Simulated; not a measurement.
# Be_Al-H (0) in a 64-atom cell of AlP (F-43m), part 2 of 2

One charge state (0) of a complex in AlP (F-43m), run in a cell of 64 host atoms with 1 Be put on a site of the host and 1 H added.

Plane-wave PAW DFT, PBE; relaxation and single points of a defect supercell.

So far. Step 2 (Relaxing the atoms, PBE): Neighbours of the added atoms: H65: P8 1.43, Be57 1.88, P31 2.98 Å.

## Step 3: Single point on the relaxed structure

Level of this step: plane-wave PAW DFT, PBE; single point of a neutral defect supercell on the structure relaxed with PBE.

The relaxed structure is kept and the sampling changed to a 2×2×2 shifted mesh. This run also reports how far each state near the gap is spread.

The sampling is now a 2×2×2 shifted mesh.

q0.point/input.yaml

```yaml
crystal:
  checkpoint: "../q0.relax_smeared.run"
  host: checkpoint
basis:
  ecutwfc: 420
  xc_grid: 2
hamiltonian:
  xc: pbe
kpoints:
  mp_grid: { grid: [2, 2, 2], shift: [0.5, 0.5, 0.5] }
scf:
  occupations: { method: fermi_dirac, width: 0.01 }
  max_iter: 100
output:
  forces: true
  eigenvalues: true
  charged_corrections:
    epsilon: 8.12
    static_epsilon: 10.38
    defect_position: [0.5, 0.5, 0.5]
  eigenstates: { localisation: true }
  populations: true
  band_densities: [{ bands: [v1, v1] }, { bands: [c1, c1] }]
  write_density: true
  write_potential: true
  volumetric_format: npy
  elf: true
checkpoint:
  read: "../q0.relax_smeared.run"
  write: "../q0.point.run"
  compress: false
  write_wavefunctions: false
  write_every: 100000
```

Launch:

```console
dft run input.yaml --threads 4 --pin off --max-ram 9420MiB --backend cpu --events-out ev --progress --plain --runs-dir out
```

Numbers of over 12 decimals in the logs are rounded to 6 here.

Log:

```text
[...]
crystal.checkpoint: the structure is that of <dir>, a `relax` run, at its step 9: its result, under pbe at a charge of 0 e; 65 atoms read, 0 with a starting moment; crystal.structure_sha256 for this input is
[...]
Crystal: 65 atoms, lattice volume = 1336.132 Å³
Basis set: ecut = 420 eV, 26001 PW (Γ), exchange–correlation on 150×150×150 points (8 copies of the dense FFT grid, shifted against one another)
Bands: 193, of which v1, the nominal top of the filled ones, is band 128 counted from 1 (127 counted from 0)
Symmetry: 1 space group operations
[...]
k-points: 4 of 8 (time reversal used)
[...]
SCF iter   6: F=-40992.086430 eV  HF=-40992.086430 eV  |F-HF|=3.17e-8  |Δ(HF+E_count)|=   1.18e-6  Δρ=1.74e-6  dr2=5.70e-8  ethr=3.91e-11  ⟨swp⟩=14.2  Hψ=6791  notcnv=0
SCF 1 converged in 6 iterations: F = -40992.086430 eV  dr2 = 5.70e-8
[...]
SCF converged after 6 iterations
Free energy (F): -40992.086430 eV
[...]
Internal energy: -40992.086430 eV  (E = F + TS)
E sigma→0 (E₀):  -40992.086430 eV
Fermi energy:    5.657947 eV
[...]
--- Forces (eV/Å), atoms counted from 1 ---
  atom   1  Al     0.00380318     0.00347756    -0.00324549
  atom   2  Al     0.00760455     0.00192175    -0.00147754
  [... 5 atoms left out ...]
  atom   8  P     -0.02837927    -0.02940643     0.02920854
  [... 18 atoms left out ...]
  atom  27  Al    -0.00365125     0.00121752    -0.00621816
  atom  28  Al    -0.00315335     0.00582059    -0.00103321
  [... 2 atoms left out ...]
  atom  31  P     -0.00449067    -0.00492493     0.00537356
  [... 10 atoms left out ...]
  atom  42  Al     0.00577986     0.00106960     0.00379641
  [... 1 atom left out ...]
  atom  44  Al     0.00083470     0.00570216     0.00357399
  [... 1 atom left out ...]
  atom  46  P     -0.00518126    -0.00504601     0.00416891
  [... 6 atoms left out ...]
  atom  53  P     -0.00512957    -0.00425254     0.00558710
  [... 3 atoms left out ...]
  atom  57  Be    -0.03017140    -0.02952817     0.02950046
  [... 7 atoms left out ...]
  atom  65  H      0.09861069     0.09780205    -0.09701637
  max |Σ_I F_I| component: 3.42e-5 eV/Å
--- Band table (eV) ---
[...]
[... further k-points left out ...]
--- Löwdin populations: 65 sites ---
  site symbol       q [e]
     0     Al      2.6039
     1     Al      2.6038
  [... 5 atoms left out ...]
     7      P      5.1048
  [... 18 atoms left out ...]
    26     Al      2.6051
    27     Al      2.6051
  [... 2 atoms left out ...]
    30      P      5.5980
  [... 10 atoms left out ...]
    41     Al      2.6051
  [... 1 atom left out ...]
    43     Al      2.6051
  [... 1 atom left out ...]
    45      P      5.5981
  [... 6 atoms left out ...]
    52      P      5.5981
  [... 3 atoms left out ...]
    56     Be      0.6364
  [... 7 atoms left out ...]
    64      H      1.0653
  spilling = 0.008368 (of n_electrons = 256.000000)
--- Band densities, each state counted as filled ---
  window                                       electrons  max residual (eV)  cut levels
  bands: [v1, v1]                               2.000000             2.6e-9           1
  bands: [c1, c1]                               2.000000             1.1e-4           0
```

The job ended after 64 s (4 threads of Arm Neoverse V2, shared host; peak memory 4.4 GiB).

Under PBE at a 2×2×2 shifted mesh the largest force component on this structure is 0.10 eV/Å.

From eigenstates.tsv, first k-point; energies on the run's zero. The participation number counts the atoms that a state is spread over, of 65; bands count from 0.

```
spin  band  energy (eV)  occupation  participation  largest share on  share
both   122        4.101        2.00           52.0               P31   0.04
both   123        4.301        2.00           46.9               P64   0.04
both   124        4.301        2.00           46.9               P64   0.04
both   125        4.325        2.00           45.0               P16   0.03
both   126        4.603        2.00           50.0               P31   0.03
both   127        4.603        2.00           50.0               P46   0.03
both   128        6.735        0.00           57.6              Be57   0.05
both   129        6.875        0.00           61.1               Al3   0.02
both   130        6.875        0.00           61.1               Al2   0.02
both   131        7.340        0.00           27.8                P8   0.10
both   132        7.511        0.00           61.3              Al33   0.02
```

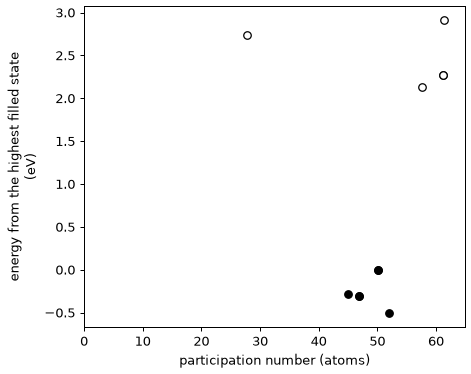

States next to the filling edge at the first k-point: energy against spread. Filled marks are occupied, open marks empty.

Under PBE at the first k-point of a 2×2×2 shifted mesh, the highest filled state is spread over 50 of 65 atoms, and the lowest empty one, 2.13 eV above it, is spread over 58 of 65 atoms.

Löwdin populations of the atoms near the centre, and their excess over far atoms of the same element, which can also hold differences between inequivalent host sites (the log counts sites from 0):

```
atom  distance from the centre (Å)  electrons  excess
Be57                          0.59      0.636       -
 H65                          1.29      1.065       -
 P46                          2.28      5.598   0.260
 P31                          2.28      5.598   0.260
 P53                          2.28      5.598   0.260
  P8                          2.71      5.105  -0.233
Al42                          3.84      2.605   0.001
Al27                          3.84      2.605   0.001
```

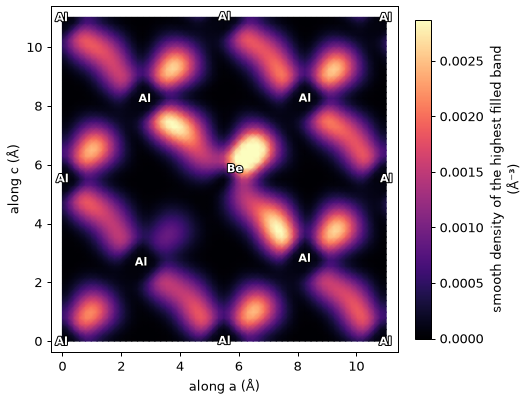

Smooth density of the highest filled band in the ac plane at fractional y = 0.500, through the centre, with atoms of Al and Be within 0.45 Å of it.

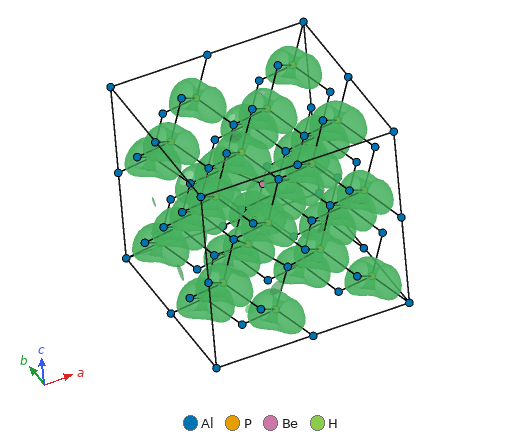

Surface of smooth density of the highest filled band = 0.0025 Å⁻³, which holds about 70 % of the integral of its size. Bonds to atoms that aren't drawn are left out. H lies hidden behind other atoms in this view.

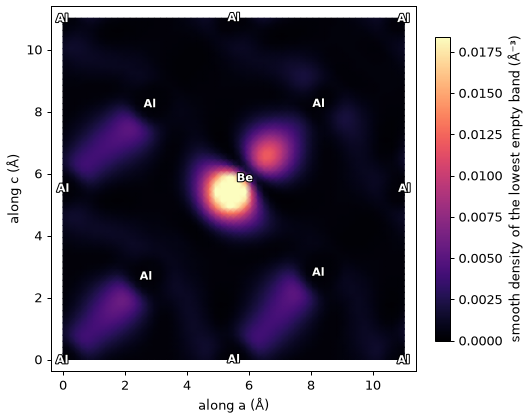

Smooth density of the lowest empty band in the ac plane at fractional y = 0.500, through the centre, with atoms of Al and Be within 0.45 Å of it.

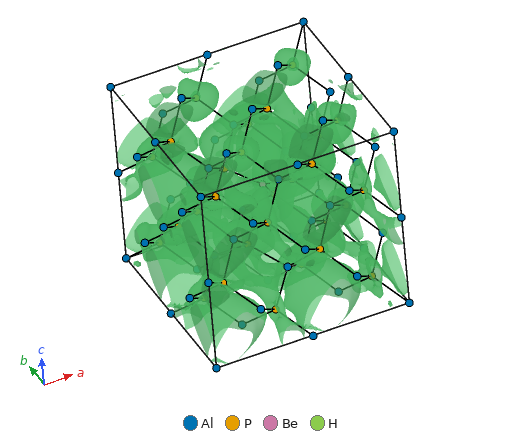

Surface of smooth density of the lowest empty band = 0.0012 Å⁻³, which holds about 70 % of the integral of its size. Bonds to atoms that aren't drawn are left out. H lies hidden behind other atoms in this view.

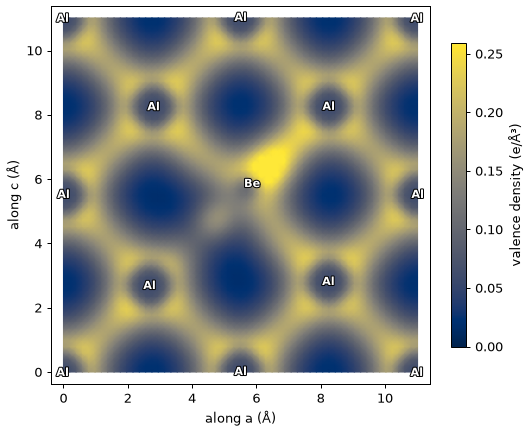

Valence density in the ac plane at fractional y = 0.500, through the centre, with atoms of Al and Be within 0.45 Å of it. It is the smooth field of the valence electrons, not physical close to the nuclei.

From the caveats of place-levels on the PBE run of this state at a 2×2×2 shifted mesh, each cut to its opening words:

- charge 0: its displacements don't fall off away from the defect: farther atoms stand 0.02 Å off the host's places

## Step 4: What came out

- charge: 0
- total moment: none, the run has no spin polarisation
- energy gained in the first finished relaxation of this state as set up: 6.16 eV, from the start as set up
- largest displacement from the places given at the start: 0.59 Å
- atoms nearest to the centre: Be 0.59, H 1.29, P 2.28, P 2.28, P 2.28, P 2.71 Å
- highest filled state at the first k-point: spread over 50 of 65 atoms
- lowest empty state at the first k-point: 2.13 eV above it, spread over 58 of 65 atoms

In words: At charge 0 the cell relaxes by 6.16 eV from its start (a figure that depends in part on that start) in its first finished relaxation; after the last one (PBE) atoms stand up to 0.59 Å from the places given at the start; at the first k-point the highest filled state is spread over 50 of 65 atoms and the lowest empty one lies 2.13 eV above it. place-levels (PBE) holds charge 0 at 0 μB. The energy fell by 6.164 eV from the randomly displaced start; against the sites as typed, Be57 ends farthest off, by 0.59 Å, once the mean shift is taken out. Limits: PBE makes the gap too small and tends to spread out bound carriers.

[Logs are printed without paths, hosts, clocks, repeated set-up lines and the standing remarks that a program may print on its own settings, such as how far it seeks lower states.]

[Hosts, paths, dates, database ids (printed as entryN), source tags and the programs' standing remarks are cut or masked in the printed files.]

[A defect's name tells the site on which it was built; relaxed atoms can leave that site.]

[For some hosts the program warned that the k-mesh of the response run may be too coarse for force constants and the static dielectric constant; such warnings are not shown here.]
